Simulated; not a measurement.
**Single-point calculation of C3H5AlO**

- system: C3H5AlO
- method: RKS PBE/def2-SVPD

Some settings of this run were made unusual or wrong on purpose. The geometry was changed on purpose from one at this level: PBE0-D4/def2-TZVP.

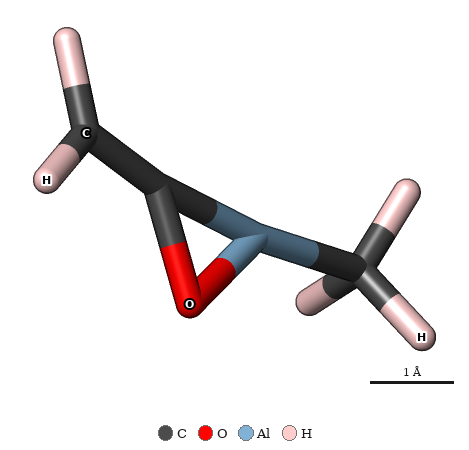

Fig. 1: The input geometry (stick view, seen at a tilt). Sticks mark near contacts. Bond lengths as drawn: Al–C 1.94 to 2.03 Å, Al–O 1.82 Å, C–C 1.39 Å, C–H 1.14 to 1.15 Å and C–O 1.49 Å.

**Input**
```yaml
crystal:
  periodic: [false, false, false]
  atoms:
    - {symbol: C, position_ang: [-0.903791, -2.088030, 1.659073]}
    - {symbol: C, position_ang: [-0.331280, -1.137024, 0.825989]}
    - {symbol: O, position_ang: [1.009953, -1.208013, 0.181201]}
    - {symbol: Al, position_ang: [0.213995, 0.351495, -0.297307]}
    - {symbol: C, position_ang: [0.546345, 2.003749, -1.420212]}
    - {symbol: H, position_ang: [-0.352354, -3.051011, 1.923547]}
    - {symbol: H, position_ang: [-1.940032, -1.916571, 2.091715]}
    - {symbol: H, position_ang: [-0.050336, 2.903977, -1.035631]}
    - {symbol: H, position_ang: [0.233666, 1.812671, -2.508450]}
    - {symbol: H, position_ang: [1.661089, 2.275207, -1.416878]}
basis:
  gaussian: {orbitals: def2-SVPD, final_grid: {core_spheres: 1, valence_spheres: 1, degree: 1}}
hamiltonian: {xc: {name: PBE}}
```

Hardware: 2 threads of Intel Xeon, 11 GiB of memory available, shared host.

Run as:
```bash
dft run in.yaml --threads 2 --pin off --events-out ev --progress --plain --max-ram 4352MiB
```

**The program's output**
```
Functional definition: PBE
  name "PBE"
  cite "Perdew, Burke & Ernzerhof, Phys. Rev. Lett. 77, 3865 (1996) doi:10.1103/PhysRevLett.77.3865"
  parent pbe
  parameter kappa = 0.804
  parameter beta = 0.06672455060314922
  exchange = pbe_x(kappa = kappa, mu = beta*pi^2/3)
  correlation = pbe_c(beta = beta)
1241 factors; their error is unknown
mean field evaluation 1: about -11802.7367 eV, gradient 8.2e1 eV
mean field evaluation 2: about -11686.8412 eV, gradient 2.0e2 eV
mean field evaluation 4: about -11818.3757 eV, gradient 2.2e1 eV
mean field evaluation 8: about -11819.5362 eV, gradient 1.1e0 eV
mean field evaluation 16: about -11833.5371 eV, gradient 2.8e1 eV
mean field evaluation 32: about -11880.9094 eV, gradient 1.7e1 eV
a density is far from that of the atoms, so the factors are made again for it
1829 factors; integrals over basis functions are off by at most 5.1e-4 eV
mean field -11882.35329498 eV, -436.6684294423 hartree, gradient 1.1e-5 eV, S^2 0.000000; 0 other end points of the search recorded, 0 dependent functions left out
reference -11882.35329653 eV, -436.6684294991 hartree; 22, 22 occupied and 125, 125 virtual orbitals, 1829 factors
Total energy: -11882.35329653 eV, -436.6684294991 hartree
```

**Outcome**

| quantity | value |
| --- | --- |
| outcome | converged |
| total energy | −11882.3533 eV |
| SCF solution under orbital rotations | stable |
| wall time | 8 s (CPU time 15 s) |
| peak memory | 0.47 GiB |

**Diagnosis**

The input was spoiled on purpose: grid. The program still converged; that alone doesn't make its numbers results for the intended system.
